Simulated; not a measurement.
**Charge state 0 of V_O (site 2) in NbPO5 (P4/nmm)**

How does the lattice of NbPO5 (P4/nmm) respond to V_O (site 2) at charge 0, and which states lie at the filling edge? The model is a cell of 56 host atoms with 1 O taken out.

Calculated with an electronic-structure code; plane-wave PAW DFT, PBEsol; relaxation and single points of a defect supercell.

## Step 1: Starting point

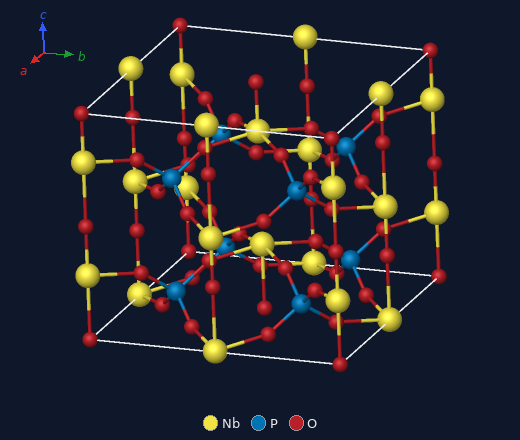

The cell as given, slightly off an axis (niobium yellow, phosphorus blue, oxygen red). Some periodic images of atoms are drawn too.

The cell holds 55 atoms: 8 Nb, 8 P and 39 O. Cell: a = 9.119 Å, b = 9.119 Å, c = 8.146 Å, α = 90.0°, β = 90.0°, γ = 90.0°. It derives from NbPO5 (space group P4/nmm). Nearest the centre at fractional (0.250, 0.250, 0.606): Nb3 at 1.77 Å, Nb31 at 2.30 Å, O19 at 2.82 Å, O9 at 2.82 Å, O17 at 2.82 Å, O11 at 2.82 Å, O46 at 2.84 Å, O37 at 2.84 Å.

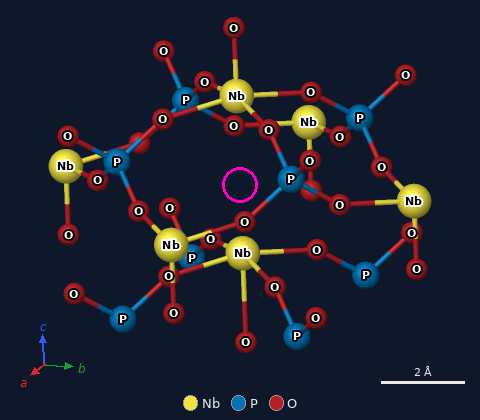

The atoms within 5 Å of the centre. A ring marks the centre wherever it is empty.

Structure file:

```xyz
55
Lattice="6.4483 6.4483 0.0000 -6.4483 6.4483 0.0000 0.0000 0.0000 8.1461" Properties=species:S:1:pos:R:3 pbc="T T T"
Nb   -3.2242    6.4483    0.9018
Nb    3.2242    6.4483    0.9018
Nb    0.0000    3.2242    3.1712
Nb    0.0000    9.6725    3.1712
P     0.0000    0.0000    2.0365
P     0.0000    6.4483    2.0365
P    -3.2242    3.2242    2.0365
P     3.2242    3.2242    2.0365
O     0.0000    5.1904    2.9175
O     0.0000   11.6387    2.9175
O     0.0000    1.2580    2.9175
O     0.0000    7.7063    2.9175
O     0.0000    3.2242    0.8671
O     0.0000    9.6725    0.8671
O    -3.2242    6.4483    3.2059
O     3.2242    6.4483    3.2059
O    -1.9662    3.2242    2.9175
O    -1.9662    9.6725    2.9175
O     1.9662    3.2242    2.9175
O     1.9662    9.6725    2.9175
O    -5.1904    6.4483    1.1555
O     1.2580    6.4483    1.1555
O    -3.2242    8.4145    1.1555
O     3.2242    8.4145    1.1555
O    -3.2242    4.4821    1.1555
O     3.2242    4.4821    1.1555
O    -1.2580    6.4483    1.1555
O     5.1904    6.4483    1.1555
Nb   -3.2242    6.4483    4.9749
Nb    3.2242    6.4483    4.9749
Nb    0.0000    3.2242    7.2443
Nb    0.0000    9.6725    7.2443
P     0.0000    0.0000    6.1096
P     0.0000    6.4483    6.1096
P    -3.2242    3.2242    6.1096
P     3.2242    3.2242    6.1096
O     0.0000    5.1904    6.9906
O     0.0000   11.6387    6.9906
O     0.0000    1.2580    6.9906
O     0.0000    7.7063    6.9906
O     0.0000    9.6725    4.9402
O    -3.2242    6.4483    7.2789
O     3.2242    6.4483    7.2789
O    -1.9662    3.2242    6.9906
O    -1.9662    9.6725    6.9906
O     1.9662    3.2242    6.9906
O     1.9662    9.6725    6.9906
O    -5.1904    6.4483    5.2285
O     1.2580    6.4483    5.2285
O    -3.2242    8.4145    5.2285
O     3.2242    8.4145    5.2285
O    -3.2242    4.4821    5.2285
O     3.2242    4.4821    5.2285
O    -1.2580    6.4483    5.2285
O     5.1904    6.4483    5.2285
```

Screening for the image-charge correction: ε∞ = (4.22, 4.22, 4.06), ε0 = (14.19, 14.19, 7.81), computed on the host (DFPT, PBEsol).

The cell's shortest repeat is 8.1 Å.

## Step 2: Relaxing the atoms, PBEsol

Each atom starts 0.03 Å or so off its site in a random direction: a symmetric start keeps its symmetry, and would miss off-centre moves and Jahn–Teller distortions. Forces are taken at one point at (¼, ¼, ¼).

The input, q0.relax/input.yaml:

```yaml
crystal:
  lattice:
    - [6.44834436, 6.44834436, 0.0]
    - [-6.44834436, 6.44834436, 0.0]
    - [0.0, 0.0, 4.07303905]
  atoms:
    - { symbol: Nb, position: [0.25, 0.75, 0.22141392] }
    - { symbol: Nb, position: [0.75, 0.25, 0.22141392] }
    - { symbol: Nb, position: [0.25, 0.25, 0.77858608] }
    - { symbol: Nb, position: [0.75, 0.75, 0.77858608] }
    - { symbol: P, position: [0.0, 0.0, 0.5] }
    - { symbol: P, position: [0.5, 0.5, 0.5] }
    - { symbol: P, position: [0.0, 0.5, 0.5] }
    - { symbol: P, position: [0.5, 0.0, 0.5] }
    - { symbol: O, position: [0.40245816, 0.40245816, 0.71630465] }
    - { symbol: O, position: [0.90245816, 0.90245816, 0.71630465] }
    - { symbol: O, position: [0.09754184, 0.09754184, 0.71630465] }
    - { symbol: O, position: [0.59754184, 0.59754184, 0.71630465] }
    - { symbol: O, position: [0.25, 0.25, 0.2128988] }
    - { symbol: O, position: [0.75, 0.75, 0.2128988] }
    - { symbol: O, position: [0.25, 0.75, 0.7871012] }
    - { symbol: O, position: [0.75, 0.25, 0.7871012] }
    - { symbol: O, position: [0.09754184, 0.40245816, 0.71630465] }
    - { symbol: O, position: [0.59754184, 0.90245816, 0.71630465] }
    - { symbol: O, position: [0.40245816, 0.09754184, 0.71630465] }
    - { symbol: O, position: [0.90245816, 0.59754184, 0.71630465] }
    - { symbol: O, position: [0.09754184, 0.90245816, 0.28369535] }
    - { symbol: O, position: [0.59754184, 0.40245816, 0.28369535] }
    - { symbol: O, position: [0.40245816, 0.90245816, 0.28369535] }
    - { symbol: O, position: [0.90245816, 0.40245816, 0.28369535] }
    - { symbol: O, position: [0.09754184, 0.59754184, 0.28369535] }
    - { symbol: O, position: [0.59754184, 0.09754184, 0.28369535] }
    - { symbol: O, position: [0.40245816, 0.59754184, 0.28369535] }
    - { symbol: O, position: [0.90245816, 0.09754184, 0.28369535] }
  supercell: [1, 1, 2]
  defects: [{ vacancy: 40 }]
basis:
  ecutwfc: 420
  xc_grid: 2
hamiltonian:
  xc: pbesol
kpoints:
  mp_grid: { grid: [1, 1, 1], shift: [0.25, 0.25, 0.25] }
scf:
  occupations: { method: fixed }
  max_iter: 80
output:
  forces: true
  charged_corrections: { epsilon: [4.22, 4.22, 4.06], static_epsilon: [14.19, 14.19, 7.81] }
relax:
  f_tol: 0.02
  max_steps: 80
  random_displacement: { amplitude: 0.03, seed: 8712 }
checkpoint:
  write: "../q0.relax.run"
  compress: false
  write_wavefunctions: true
  write_every: 100000
```

On the command line:

```
dft run input.yaml --threads 2 --pin off --max-ram 3768MiB --backend cpu --events-out ev --progress --plain --runs-dir out
```

Numbers of over 12 decimals in the logs are rounded to 6 here.

The log of the run:

```text
[... repeated set-up lines and file paths are left out, and long positions are rounded to six places ...]
Engine: dft, aarch64-unknown-linux-gnu
Pseudopotentials: kind: paw
Pseudopotential: Nb, paw, valence charge 13, recommended cutoff 420 eV (normal), Nb.paw
Pseudopotential: P, paw, valence charge 5, recommended cutoff 420 eV (normal), P.paw
Pseudopotential: O, paw, valence charge 6, recommended cutoff 420 eV (normal), O.paw
Functional definition: PBEsol
  exchange = pbesol_x
  correlation = pbesol_c
Crystal: 55 atoms, lattice volume = 677.447 Å³
Basis set: ecut = 420 eV, 13311 PW (Γ), exchange–correlation on 128×128×120 points (8 copies of the dense FFT grid, shifted against one another)
Bands: 244, of which v1, the nominal top of the filled ones, is band 189 counted from 1 (188 counted from 0)
Symmetry: 1 space group operations
k-points: 1
Non-local potential: Nb, projectors of the file, l = 0: 3, l = 1: 2, l = 2: 2, l = 3: 1
Non-local potential: P, projectors of the file, l = 0: 2, l = 1: 2, l = 2: 2
Non-local potential: O, projectors of the file, l = 0: 2, l = 1: 2, l = 2: 1
PAW form: soft (Blöchl's): semilocal exchange-correlation on the pseudo side does not see the compensation charge
PAW frozen core: Nb, regenerated for the run's functional, and the local potential with it (the file was generated under x = pbe(κ = 0.804, μ = 0.219515), c = pbe(β = 0.066725))
PAW frozen core: P, regenerated for the run's functional, and the local potential with it (the file was generated under x = pbe(κ = 0.804, μ = 0.219515), c = pbe(β = 0.066725))
PAW frozen core: O, regenerated for the run's functional, and the local potential with it (the file was generated under x = pbe(κ = 0.804, μ = 0.219515), c = pbe(β = 0.066725))
PAW one-centre angular grid: Nb, 590 points (default); XC on 64 Gauss nodes
PAW one-centre angular grid: P, 110 points (default); XC on 64 Gauss nodes
PAW one-centre angular grid: O, 110 points (default); XC on 64 Gauss nodes
Initial density: superposition of atomic densities (neutral atoms: chi_scale 0, normalization atom), corrected by the library's trained network
Initial wavefunctions: pseudopotential atomic-orbital guess
Functional: x = pbesol(κ = 0.804, μ = 0.123457), c = pbesol(β = 0.046)
SCF iter   1: F=—  HF=-63792.377870 eV  |F-HF|=—  |Δ(HF+E_count)|=         —  Δρ=1.86e-2  dr2=3.24e0  ethr=1.77e-3  ⟨swp⟩=5.0  Hψ=816  notcnv=0  defer=51
preconditioner: auto → Resta (q_TF=auto, 2.475 Å⁻¹)  ε∞=4.6  [insulator: Δε(μ)=0.439 eV  Ē_g=13.336 eV  n_scr=162 (ndim 8)  ℏωp=25.3 eV  f_vac=0.077  ε∞_Penn≈4.6]
SCF iter   2: F=—  HF=-63791.736692 eV  |F-HF|=—  |Δ(HF+E_count)|=   6.41e-1  Δρ=7.82e-3  dr2=6.56e-1  ethr=8.57e-4  ⟨swp⟩=3.0  Hψ=384  notcnv=0  defer=49
SCF iter   3: F=—  HF=-63791.616813 eV  |F-HF|=—  |Δ(HF+E_count)|=   1.20e-1  Δρ=3.90e-3  dr2=2.07e-1  ethr=1.74e-4  ⟨swp⟩=3.0  Hψ=415  notcnv=0  defer=53
SCF iter   4: F=—  HF=-63791.589795 eV  |F-HF|=—  |Δ(HF+E_count)|=   2.70e-2  Δρ=1.05e-2  dr2=7.24e-1  ethr=5.47e-5  ⟨swp⟩=4.0  Hψ=567  notcnv=0  defer=53  recentre
SCF iter   5: F=—  HF=-63791.591824 eV  |F-HF|=—  |Δ(HF+E_count)|=   2.03e-3  Δρ=2.93e-3  dr2=1.06e-1  ethr=5.47e-5  ⟨swp⟩=4.0  Hψ=417  notcnv=0  defer=53
SCF iter   6: F=—  HF=-63791.575591 eV  |F-HF|=—  |Δ(HF+E_count)|=   1.62e-2  Δρ=1.84e-3  dr2=3.13e-2  ethr=2.81e-5  ⟨swp⟩=3.0  Hψ=202  notcnv=0  defer=53
SCF iter   7: F=—  HF=-63791.571877 eV  |F-HF|=—  |Δ(HF+E_count)|=   3.71e-3  Δρ=1.03e-3  dr2=8.97e-3  ethr=8.28e-6  ⟨swp⟩=3.0  Hψ=366  notcnv=0  defer=53
SCF iter   8: F=—  HF=-63791.572071 eV  |F-HF|=—  |Δ(HF+E_count)|=   1.94e-4  Δρ=3.58e-4  dr2=9.82e-4  ethr=2.37e-6  ⟨swp⟩=2.0  Hψ=246  notcnv=0  defer=51
SCF iter   9: F=—  HF=-63791.572034 eV  |F-HF|=—  |Δ(HF+E_count)|=   3.64e-5  Δρ=3.81e-4  dr2=5.77e-4  ethr=2.60e-7  ⟨swp⟩=3.0  Hψ=384  notcnv=0  defer=53
SCF iter  10: F=—  HF=-63791.572044 eV  |F-HF|=—  |Δ(HF+E_count)|=   9.11e-6  Δρ=4.64e-4  dr2=1.00e-3  ethr=1.53e-7  ⟨swp⟩=2.0  Hψ=355  notcnv=0  defer=53
SCF iter  11: F=—  HF=-63791.572009 eV  |F-HF|=—  |Δ(HF+E_count)|=   3.43e-5  Δρ=9.61e-5  dr2=4.94e-5  ethr=1.53e-7  ⟨swp⟩=2.0  Hψ=198  notcnv=0  defer=53
SCF iter  12: F=—  HF=-63791.572007 eV  |F-HF|=—  |Δ(HF+E_count)|=   2.36e-6  Δρ=4.91e-5  dr2=1.55e-5  ethr=1.31e-8  ⟨swp⟩=3.0  Hψ=384  notcnv=0  defer=53
SCF iter  13: F=-63791.572008 eV  HF=-63791.572008 eV  |F-HF|=6.59e-8  |Δ(HF+E_count)|=   7.76e-7  Δρ=1.40e-5  dr2=1.35e-6  ethr=2.65e-9  ⟨swp⟩=5.0  Hψ=658  notcnv=0
SCF 1 converged in 13 iterations: F = -63791.572008 eV  dr2 = 1.35e-6
  greatest PAW one-centre occupation: 0.998 electrons in one spin orbital (limit 2), on the Nb atom at site 1 (counted from 0), in its partial waves of l = 0
relax step   1: F+E_penalty+E_count = -63791.57200768 eV  Δ(F+E_penalty+E_count) = +0.000e0 eV  max|allowed force component| = 2.727e0 eV/Å  Δτ_max = 0.0000 Å  (13 SCF iters, dr2 threshold 1.00e-5 eV, accepted)
[... the SCF cycles and remarks between the steps are left out from here to the last step ...]
relax step   2: F+E_penalty+E_count = -63792.19903111 eV  Δ(F+E_penalty+E_count) = -6.270e-1 eV  max|allowed force component| = 1.776e0 eV/Å  Δτ_max = 0.1413 Å  (7 SCF iters, dr2 threshold 1.00e-4 eV, accepted)
relax step   3: F+E_penalty+E_count = -63792.45447039 eV  Δ(F+E_penalty+E_count) = -2.554e-1 eV  max|allowed force component| = 2.393e-1 eV/Å  Δτ_max = 0.0479 Å  (7 SCF iters, dr2 threshold 1.00e-4 eV, accepted)
relax step   4: F+E_penalty+E_count = -63792.46609787 eV  Δ(F+E_penalty+E_count) = -1.163e-2 eV  max|allowed force component| = 9.098e-2 eV/Å  Δτ_max = 0.0424 Å  (7 SCF iters, dr2 threshold 3.58e-6 eV, accepted)
relax step   5: F+E_penalty+E_count = -63792.46915287 eV  Δ(F+E_penalty+E_count) = -3.055e-3 eV  max|allowed force component| = 7.260e-2 eV/Å  Δτ_max = 0.0113 Å  (7 SCF iters, dr2 threshold 5.17e-7 eV, accepted)
relax step   6: F+E_penalty+E_count = -63792.47079733 eV  Δ(F+E_penalty+E_count) = -1.644e-3 eV  max|allowed force component| = 4.942e-2 eV/Å  Δτ_max = 0.0090 Å  (7 SCF iters, dr2 threshold 7.62e-7 eV, accepted)
relax step   7: F+E_penalty+E_count = -63792.47158839 eV  Δ(F+E_penalty+E_count) = -7.911e-4 eV  max|allowed force component| = 4.845e-2 eV/Å  Δτ_max = 0.0432 Å  (8 SCF iters, dr2 threshold 1.13e-6 eV, accepted)
relax step   8: F+E_penalty+E_count = -63792.47231077 eV  Δ(F+E_penalty+E_count) = -7.224e-4 eV  max|allowed force component| = 3.021e-2 eV/Å  Δτ_max = 0.0189 Å  (6 SCF iters, dr2 threshold 1.09e-6 eV, accepted)
SCF iter   1: F=—  HF=-63792.471401 eV  |F-HF|=—  |Δ(HF+E_count)|=         —  Δρ=4.16e-4  dr2=6.95e-4  ethr=9.73e-7  ⟨swp⟩=5.0  Hψ=473  notcnv=0  defer=53
SCF iter   2: F=—  HF=-63792.471321 eV  |F-HF|=—  |Δ(HF+E_count)|=   7.96e-5  Δρ=2.19e-4  dr2=1.78e-4  ethr=1.84e-7  ⟨swp⟩=2.0  Hψ=371  notcnv=0  defer=52
SCF iter   3: F=—  HF=-63792.471319 eV  |F-HF|=—  |Δ(HF+E_count)|=   2.73e-6  Δρ=1.27e-4  dr2=7.02e-5  ethr=4.71e-8  ⟨swp⟩=3.0  Hψ=322  notcnv=0  defer=50
SCF iter   4: F=—  HF=-63792.472398 eV  |F-HF|=—  |Δ(HF+E_count)|=   1.08e-3  Δρ=2.31e-5  dr2=4.22e-6  ethr=1.86e-8  ⟨swp⟩=2.0  Hψ=321  notcnv=0  defer=53
SCF iter   5: F=—  HF=-63792.472398 eV  |F-HF|=—  |Δ(HF+E_count)|=   6.82e-8  Δρ=1.23e-5  dr2=1.19e-6  ethr=1.12e-9  ⟨swp⟩=3.0  Hψ=385  notcnv=0  defer=53
SCF iter   6: F=—  HF=-63792.472398 eV  |F-HF|=—  |Δ(HF+E_count)|=   2.15e-8  Δρ=5.00e-6  dr2=1.78e-7  ethr=3.14e-10  ⟨swp⟩=2.0  Hψ=317  notcnv=0  defer=53
SCF iter   7: F=-63792.472398 eV  HF=-63792.472398 eV  |F-HF|=2.34e-8  |Δ(HF+E_count)|=   5.26e-8  Δρ=2.63e-6  dr2=5.22e-8  ethr=2.65e-11  ⟨swp⟩=5.0  Hψ=739  notcnv=0
SCF 9 converged in 7 iterations: F = -63792.472398 eV  dr2 = 5.22e-8
relax step   9: F+E_penalty+E_count = -63792.47239774 eV  Δ(F+E_penalty+E_count) = -8.697e-5 eV  max|allowed force component| = 1.563e-2 eV/Å  Δτ_max = 0.0043 Å  (7 SCF iters, accepted)
NSCF: frozen V_eff on 1 k-points
the band table was solved once a step of the walk had ended and its energy, with any forces and stress, was formed, with the checks that follow a solve (1151 applications of the Hamiltonian). They found nothing against the state; [...]
SCF converged after 7 iterations
Free energy (F): -63792.472398 eV
Harris-Foulkes:  -63792.472398 eV  (|F-HF|=2.34e-8)
Internal energy: -63792.472398 eV  (E = F + TS)
E sigma→0 (E₀):  -63792.472398 eV
Fermi energy:    8.590650 eV
--- Per-component energies (eV) ---
  E_band       = -2452.620378
  E_kinetic    = 10636.362565
  E_local      = -25738.384133  (includes V_loc(G=0)·N_el)
  E_nonlocal   = 3066.482364
  E_hartree    = 8871.533576
  E_xc         = -4726.398307
  E_vxc        = -5831.421248  (∫ρ·V_xc dr)
  E_paw        = -34520.538530  (= ΣΔE_a)
  E_vpaw       = -2328.824821  (= ΣTr[D̂ρ^β])
  E_aug_tail   = 0.096554  (compensation charges beyond the density's cutoff)
  E_ewald      = -21384.881157
  E_core_change = 3.254668  (= ΣΔE_core)
  E_smearing   = -0.000000  (= −TS)
  E_closure    = -0.000000  (closes the sum)
  Σ components = -63792.472398   (vs F -63792.472398, Δ=0.00e0)
--- Forces (eV/Å), atoms counted from 1 ---
  atom   1  Nb    -0.00044399    -0.00143631     0.00067305
  atom   2  Nb     0.00086468     0.00231788     0.00302843
  atom   3  Nb    -0.00341847     0.00375309     0.00539253
  [... 5 atoms left out ...]
  atom   9  O     -0.00037558    -0.00088031    -0.00245129
  [... 1 atom left out ...]
  atom  11  O      0.00250581    -0.00095459    -0.00120750
  [... 5 atoms left out ...]
  atom  17  O      0.00199162    -0.00086593    -0.00095013
  [... 1 atom left out ...]
  atom  19  O     -0.00039465    -0.00035083    -0.00234537
  [... 11 atoms left out ...]
  atom  31  Nb     0.00032952     0.00346373    -0.01182434
  [... 5 atoms left out ...]
  atom  37  O      0.00068019    -0.00650788     0.00745683
  [... 1 atom left out ...]
  atom  39  O     -0.00008125     0.00885850    -0.00020427
  [... 4 atoms left out ...]
  atom  44  O      0.00903665    -0.00237791     0.00319149
  [... 1 atom left out ...]
  atom  46  O     -0.01043328    -0.00328770     0.00262238
  [... 9 atoms left out ...]
  max |Σ_I F_I| component: 1.66e-4 eV/Å
--- Band table (eV) ---
  k-point 0: bands = ["-49.1477", "-49.0911", "-49.0907", "-49.0707", [... 236 left out ...] "15.4753", "15.5285", "15.5354", "15.6444"]
--- Relaxed structure (9 steps of the walk, 9 accepted, 0 SCFs on fresh bases) ---
  F+E_penalty+E_count = -63792.47239774 eV   max|allowed force component| = 1.563e-2 eV/Å
  atoms:
    - { symbol: Nb, position: [0.250124, 0.749535, 0.112406] }
    - { symbol: Nb, position: [0.749730, 0.249924, 0.112408] }
    - { symbol: Nb, position: [0.248982, 0.248721, 0.397642] }
    [... 5 atoms left out ...]
    - { symbol: O, position: [0.400006, 0.399673, 0.363811] }
    [... 1 atom left out ...]
    - { symbol: O, position: [0.099104, 0.098930, 0.363536] }
    [... 5 atoms left out ...]
    - { symbol: O, position: [0.099103, 0.399105, 0.361310] }
    [... 1 atom left out ...]
    - { symbol: O, position: [0.399273, 0.098805, 0.361368] }
    [... 11 atoms left out ...]
    - { symbol: Nb, position: [0.251097, 0.251012, 0.880130] }
    [... 5 atoms left out ...]
    - { symbol: O, position: [0.403854, 0.404006, 0.853610] }
    [... 1 atom left out ...]
    - { symbol: O, position: [0.097986, 0.097802, 0.854364] }
    [... 4 atoms left out ...]
    - { symbol: O, position: [0.097542, 0.403421, 0.853167] }
    [... 1 atom left out ...]
    - { symbol: O, position: [0.403671, 0.097607, 0.853089] }
    [... 9 atoms left out ...]
```

Elapsed: 2.1 min, on 2 threads of Arm Neoverse V2, shared host; peak memory 1.2 GiB; 4.2 min of CPU time.

Relaxation path:

```csv
step,energy less that of the first step (eV),largest force component (eV/Å)
1,0.0000,2.7266
2,-0.6270,1.7760
3,-0.8825,0.2393
4,-0.8941,0.0910
5,-0.8971,0.0726
6,-0.8988,0.0494
7,-0.8996,0.0485
8,-0.9003,0.0302
9,-0.9004,0.0156
```

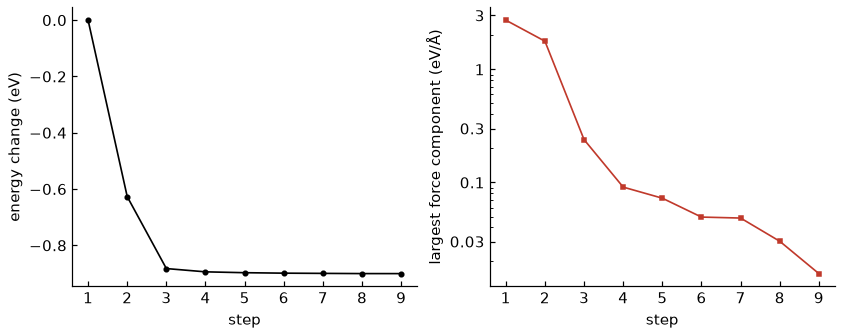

Energy and largest force along the relaxation.

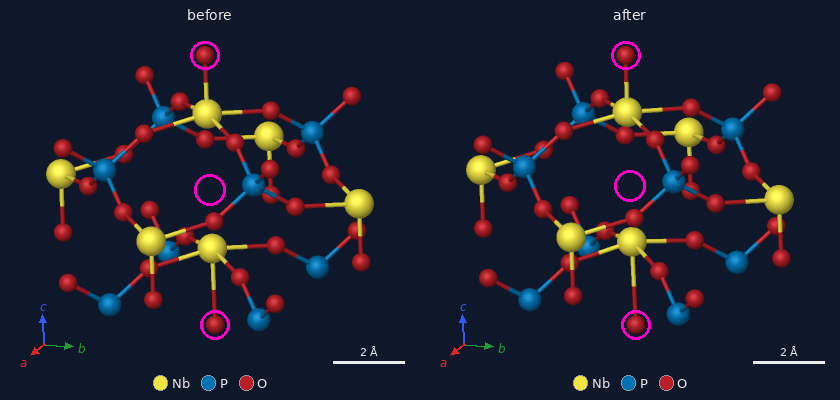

Before and after: the atoms that start within 5 Å of the centre. O13, which moves most, is ringed if it is among them. A ring with no atom in it marks the empty centre.

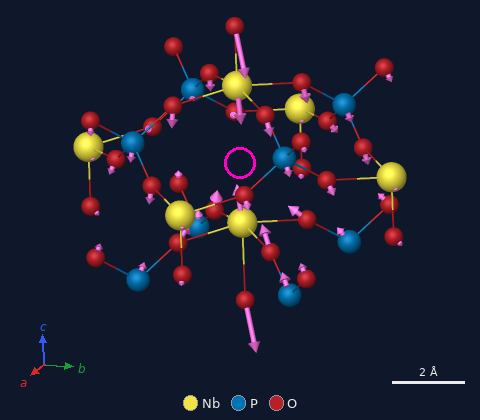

Displacements in the relaxation from the typed sites near the centre, exaggerated, the mean shift taken out; the longest in the cell stands for 0.12 Å. A ring marks the centre wherever it is empty.

The atoms that moved most (Å, from the sites as typed, ahead of the random displacement, the mean shift of all atoms taken out):

```csv
atom,dx,dy,dz,length
O13,0.000,0.053,-0.111,0.123
Nb31,0.000,0.011,-0.073,0.074
Nb3,0.001,-0.017,0.070,0.072
O9,0.001,-0.036,0.048,0.060
O11,0.000,0.017,0.046,0.049
O27,0.003,-0.030,0.032,0.044
O17,0.031,-0.014,0.027,0.043
O19,-0.030,-0.015,0.028,0.043
```

The largest force component ends at 0.0156 eV/Å, within the tolerance of 0.02 eV/Å. The energy fell by 0.90 eV, counted from the randomly displaced start.

The atoms nearest to the centre after the run:

```csv
atom,distance (Å)
Nb3,1.701
Nb31,2.229
O9,2.764
O11,2.776
O17,2.780
O19,2.782
O39,2.815
O44,2.816
O46,2.816
O37,2.827
```

[end of part 1 of 2]

[Logs are printed without paths, hosts, clocks, repeated set-up lines and the standing remarks that a program may print on its own settings, such as how far it seeks lower states.]

[Hosts, paths, dates, database ids (printed as entryN), source tags and the programs' standing remarks are cut or masked in the printed files.]

[A defect's name tells the site on which it was built; relaxed atoms can leave that site.]

[For some hosts the program warned that the k-mesh of the response run may be too coarse for force constants and the static dielectric constant; such warnings are not shown here.]
